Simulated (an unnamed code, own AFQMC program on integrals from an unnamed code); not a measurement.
# ZrC+ (doublet): quantum Monte Carlo beside coupled cluster at distance Zr1–C2 = 2.376 Å, def2-TZVP

Aim: compute ZrC+ (doublet) with auxiliary-field quantum Monte Carlo on the same integrals as coupled cluster, and set the energies side by side.

The runs use the unnamed code, Gaussian basis, and an in-house AFQMC program on its integrals; all values are calculated; def2-TZVP, frozen cores.

The runs, in order: CCSD(T) on UHF; PBE (unrestricted); CCSDT(Q) on UHF; r2SCAN (unrestricted); PBE0 (unrestricted); B3LYP (unrestricted); wB97M-V (unrestricted); B2PLYP (unrestricted); Phaseless AFQMC, CISD trial on UHF; Phaseless AFQMC, single-determinant trial on UHF.

6 further runs of the same task are left out: 1 for a known fault of the program, 5 that didn't finish.

## 1. What is computed

The geometry derives from a PBE0/def2-TZVP stationary point (not a proven minimum). One bond is set to the value named and the two fragments are kept rigid. No spin-orbit coupling is included. Elements past krypton take def2 core potentials.

2 atoms, charge 1, spin multiplicity 2.

Atoms are counted from 1 here; the program's logs count them from 0.

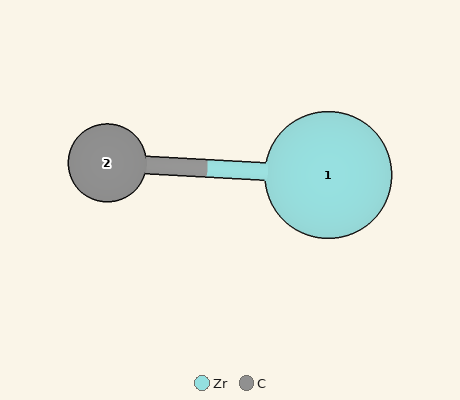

The geometry (zirconium light teal, carbon grey); atoms are numbered from 1 in the order of the file.

## 2. CCSD(T) on UHF

Input file in.yaml:

```yaml
crystal:
  periodic: [false, false, false]
  atoms:
    - {symbol: Zr, position_ang: [0.000000, 0.000000, 0.000000]}
    - {symbol: C, position_ang: [0.000000, 0.000000, 2.376000]}
basis:
  gaussian: {orbitals: def2-TZVP}
total_charge: 1
magnetization: {spin_polarized: true, initial_magnetization: 1}
correlation: {method: ccsd_t, electrons: outside_noble_gas, hamiltonian_folder: ham}
```

Command:

```
dft run in.yaml --threads 1 --pin off --events-out ev --progress --plain --max-ram 24576MiB --backend cuda --devices 0, --max-vram 18GiB
```

What it wrote (excerpt; [...] marks lines left out):

```text
Functional definition: HF
  name "HF"
  cite "Fock, Z. Phys. 61, 126 (1930) doi:10.1007/BF01340294"
  parent pbe
[...]
561 factors; integrals over basis functions are off by at most 8.1e-4 eV
[...]
mean field -2285.55939155 eV, -83.9927584318 hartree, gradient 4.1e-6 eV, S^2 2.649079; 33 other end points of the search recorded, 0 dependent functions left out
determinant -2285.55939155 eV, -83.9927584318 hartree, with singles and doubles -2289.07317664 eV, -84.1218876522 hartree
determinant -2285.51748492 eV, -83.9912183913 hartree, with singles and doubles -2289.06671698 eV, -84.1216502640 hartree
determinant -2285.44688125 eV, -83.9886237544 hartree, with singles and doubles -2288.99907003 eV, -84.1191642842 hartree
determinant -2285.38721649 eV, -83.9864311149 hartree, with singles and doubles -2289.00587513 eV, -84.1194143671 hartree
determinant -2284.81924382 eV, -83.9655585042 hartree, with singles and doubles -2288.60893456 eV, -84.1048270703 hartree
determinant -2284.68518264 eV, -83.9606318469 hartree, with singles and doubles -2288.54418875 eV, -84.1024477054 hartree
determinant -2284.37880774 eV, -83.9493727768 hartree, with singles and doubles -2288.42306085 eV, -84.0979963373 hartree
determinant -2284.18499419 eV, -83.9422502604 hartree, with singles and doubles -2288.03035504 eV, -84.0835646651 hartree
determinant -2284.15560424 eV, -83.9411701996 hartree, with singles and doubles -2288.13309314 eV, -84.0873402206 hartree
[...]
determinant -2283.97521576 eV, -83.9345410450 hartree, with singles and doubles -2287.95500467 eV, -84.0807955901 hartree
determinant -2283.77573083 eV, -83.9272101092 hartree, with singles and doubles -2288.04737889 eV, -84.0841902800 hartree
determinant -2285.55939155 eV, -83.9927584318 hartree, with singles and doubles -2289.11058784 eV, -84.1232624882 hartree
determinant -2285.51748492 eV, -83.9912183913 hartree, with singles and doubles -2289.10068743 eV, -84.1228986549 hartree
determinant -2285.44688125 eV, -83.9886237544 hartree, with singles and doubles -2289.01691496 eV, -84.1198200735 hartree
determinant -2285.38721649 eV, -83.9864311149 hartree, with singles and doubles -2289.04338896 eV, -84.1207929748 hartree
determinant -2284.81924382 eV, -83.9655585042 hartree, with singles and doubles -2288.66534985 eV, -84.1069002940 hartree
determinant -2284.68518264 eV, -83.9606318469 hartree, with singles and doubles -2288.60144816 eV, -84.1045519501 hartree
5 core orbitals not correlated: weight in the atoms' cores, before any rotation towards them, 0.998 or more for the frozen orbitals, at most 0.001 for the correlated occupied ones
reference -2285.55939155 eV, -83.9927584318 hartree; 4, 3 occupied and 62, 63 virtual orbitals, 561 factors
second order -2.86252152 eV of doubles, -0.00000000 eV of singles
cycle   1  -3.55119654 eV  change   -2.6e-7 eV  update   7.3e-6
perturbative correction -0.21908019 eV, -0.0080510484 hartree
WARN: the results are in doubt because among natural orbitals full CI differs from the method by -0.081 eV
Total energy: -2289.32966829 eV, -84.1313135461 hartree
In doubt: among natural orbitals full CI differs from the method by -0.081 eV
```

Run time: 25 s. Hardware: 1 × NVIDIA H100 80GB HBM3 with 1 thread of AMD EPYC 7R13 (Zen 3), shared host; peak host memory 1.6 GiB.

From the report: ⟨S²⟩ of the determinant 2.649 (pure doublet: 0.75); correlation -3.7703 eV; T1 0.070; largest double amplitude 0.05. The determinant is far from a pure spin state, so its energy mixes those of several spin states (harmless only where they are near-degenerate, as at dissociation). The program marks this result as in doubt; its last lines say why.

This run also writes the integrals to the folder ham.

## 3. PBE (unrestricted)

in.yaml, as its differences from that of step 2:

```diff
@@ -9,2 +9,3 @@
 magnetization: {spin_polarized: true, initial_magnetization: 1}
-correlation: {method: ccsd_t, electrons: outside_noble_gas, hamiltonian_folder: ham}
+hamiltonian: {xc: {name: PBE}}
+output: {orbitals: {seedname: orbitals}}
```

Command:

```
dft run in.yaml --threads 1 --pin off --events-out ev --progress --plain --max-ram 8192MiB --backend cpu
```

What it wrote (excerpt; [...] marks lines left out):

```text
Functional definition: PBE
  name "PBE"
  cite "Perdew, Burke & Ernzerhof, Phys. Rev. Lett. 77, 3865 (1996) doi:10.1103/PhysRevLett.77.3865"
  parent pbe
[...]
501 factors; their error is unknown
[...]
mean field -2301.20876909 eV, -84.5678624486 hartree, gradient 7.9e-6 eV, S^2 2.262038; 29 other end points of the search recorded, 0 dependent functions left out
reference -2301.20880447 eV, -84.5678637490 hartree; 9, 8 occupied and 62, 63 virtual orbitals, 501 factors
Total energy: -2301.20880447 eV, -84.5678637490 hartree
```

It took 47 s on 1 thread of AMD EPYC 7R13 (Zen 3), shared host; peak memory 1.6 GiB.

From the report: ⟨S²⟩ of the determinant 2.262 (pure doublet: 0.75). The determinant is far from a pure spin state, so its energy mixes those of several spin states (harmless only where they are near-degenerate, as at dissociation).

## 4. CCSDT(Q) on UHF

in.yaml, as its differences from that of step 3:

```diff
@@ -9,3 +9,2 @@
 magnetization: {spin_polarized: true, initial_magnetization: 1}
-hamiltonian: {xc: {name: PBE}}
-output: {orbitals: {seedname: orbitals}}
+correlation: {method: ccsdt_q, electrons: outside_noble_gas}
```

Command:

```
dft run in.yaml --threads 1 --pin off --events-out ev --progress --plain --max-ram 24576MiB --backend cuda --devices 0, --max-vram 18GiB
```

What it wrote (excerpt; [...] marks lines left out):

```text
Functional definition: HF
  name "HF"
  cite "Fock, Z. Phys. 61, 126 (1930) doi:10.1007/BF01340294"
  parent pbe
[...]
994 factors; integrals over basis functions are off by at most 2.2e-7 eV
[...]
mean field -2285.55939601 eV, -83.9927585957 hartree, gradient 4.8e-6 eV, S^2 2.649079; 34 other end points of the search recorded, 0 dependent functions left out
determinant -2285.55939601 eV, -83.9927585957 hartree, with singles and doubles -2289.07385249 eV, -84.1219124891 hartree
determinant -2285.51748932 eV, -83.9912185531 hartree, with singles and doubles -2289.06721253 eV, -84.1216684751 hartree
determinant -2285.44688599 eV, -83.9886239286 hartree, with singles and doubles -2288.99861751 eV, -84.1191476545 hartree
determinant -2285.38722087 eV, -83.9864312759 hartree, with singles and doubles -2289.00376852 eV, -84.1193369506 hartree
[...]
determinant -2285.44688599 eV, -83.9886239286 hartree, with singles and doubles -2289.01692111 eV, -84.1198202996 hartree
determinant -2285.38722087 eV, -83.9864312759 hartree, with singles and doubles -2289.04338931 eV, -84.1207929878 hartree
determinant -2284.81924994 eV, -83.9655587291 hartree, with singles and doubles -2288.66534706 eV, -84.1069001913 hartree
determinant -2284.68519020 eV, -83.9606321246 hartree, with singles and doubles -2288.60145061 eV, -84.1045520402 hartree
5 core orbitals not correlated: weight in the atoms' cores, before any rotation towards them, 0.998 or more for the frozen orbitals, at most 0.001 for the correlated occupied ones
reference -2285.55939601 eV, -83.9927585957 hartree; 4, 3 occupied and 62, 63 virtual orbitals, 994 factors
second order -2.86252222 eV of doubles, -0.00000000 eV of singles
cycle   1  -3.20701307 eV  change   -3.4e-1 eV  update   8.2e-2
[...]
cycle  71  -3.87959703 eV  change    1.2e-7 eV  update   1.2e-7
perturbative correction -0.03797400 eV, -0.0013955189 hartree
Total energy: -2289.47696705 eV, -84.1367266759 hartree
```

Run time: 28 s. Hardware: 1 × NVIDIA H100 80GB HBM3 with 1 thread of AMD EPYC 7R13 (Zen 3), shared host; peak host memory 1.6 GiB.

From the report: ⟨S²⟩ of the determinant 2.649 (pure doublet: 0.75); correlation -3.9176 eV; T1 0.103; largest double amplitude 0.09. The determinant is far from a pure spin state, so its energy mixes those of several spin states (harmless only where they are near-degenerate, as at dissociation).

## 5. r2SCAN (unrestricted)

in.yaml, as its differences from that of step 4:

```diff
@@ -9,2 +9,2 @@
 magnetization: {spin_polarized: true, initial_magnetization: 1}
-correlation: {method: ccsdt_q, electrons: outside_noble_gas}
+hamiltonian: {xc: {name: r2SCAN}}
```

Command:

```
dft run in.yaml --threads 1 --pin off --events-out ev --progress --plain --max-ram 8192MiB --backend cpu
```

What it wrote (excerpt; [...] marks lines left out):

```text
Functional definition: r2SCAN
  name "r2SCAN"
  cite "Furness, Kaplan, Ning, Perdew & Sun, J. Phys. Chem. Lett. 11, 8208 (2020) doi:10.1021/acs.jpclett.0c02405"
  cite "Furness, Kaplan, Ning, Perdew & Sun, J. Phys. Chem. Lett. 11, 9248 (2020) doi:10.1021/acs.jpclett.0c03077"
  parent r2scan
[...]
501 factors; their error is unknown
[...]
mean field -2302.44281689 eV, -84.6132128690 hartree, gradient 6.8e-6 eV, S^2 2.629300; 33 other end points of the search recorded, 0 dependent functions left out
reference -2302.44283025 eV, -84.6132133599 hartree; 9, 8 occupied and 62, 63 virtual orbitals, 501 factors
Total energy: -2302.44283025 eV, -84.6132133599 hartree
```

Wall time 2.5 min (1 thread of AMD EPYC 7R13 (Zen 3), shared host); peak memory 1.6 GiB.

From the report: ⟨S²⟩ of the determinant 2.629 (pure doublet: 0.75). The determinant is far from a pure spin state, so its energy mixes those of several spin states (harmless only where they are near-degenerate, as at dissociation).

## 6. PBE0 (unrestricted)

in.yaml, as its differences from that of step 5:

```diff
@@ -9,2 +9,3 @@
 magnetization: {spin_polarized: true, initial_magnetization: 1}
-hamiltonian: {xc: {name: r2SCAN}}
+hamiltonian: {xc: {name: PBE0}}
+output: {orbitals: {seedname: orbitals}}
```

The command is unchanged.

What it wrote (excerpt; [...] marks lines left out):

```text
Functional definition: PBE0
  name "PBE0"
  cite "Adamo & Barone, J. Chem. Phys. 110, 6158 (1999) doi:10.1063/1.478522"
  cite "Perdew, Burke & Ernzerhof, Phys. Rev. Lett. 77, 3865 (1996) doi:10.1103/PhysRevLett.77.3865"
  parent pbe
[...]
579 factors; their error is unknown
[...]
mean field -2300.71558696 eV, -84.5497383397 hartree, gradient 8.4e-6 eV, S^2 2.396359; 22 other end points of the search recorded, 0 dependent functions left out
reference -2300.71561404 eV, -84.5497393349 hartree; 9, 8 occupied and 62, 63 virtual orbitals, 579 factors
Total energy: -2300.71561404 eV, -84.5497393349 hartree
```

Wall time 63 s (1 thread of AMD EPYC 7R13 (Zen 3), shared host); peak memory 1.6 GiB.

From the report: ⟨S²⟩ of the determinant 2.396 (pure doublet: 0.75). The determinant is far from a pure spin state, so its energy mixes those of several spin states (harmless only where they are near-degenerate, as at dissociation).

(Part 1 of 2 ends here.)
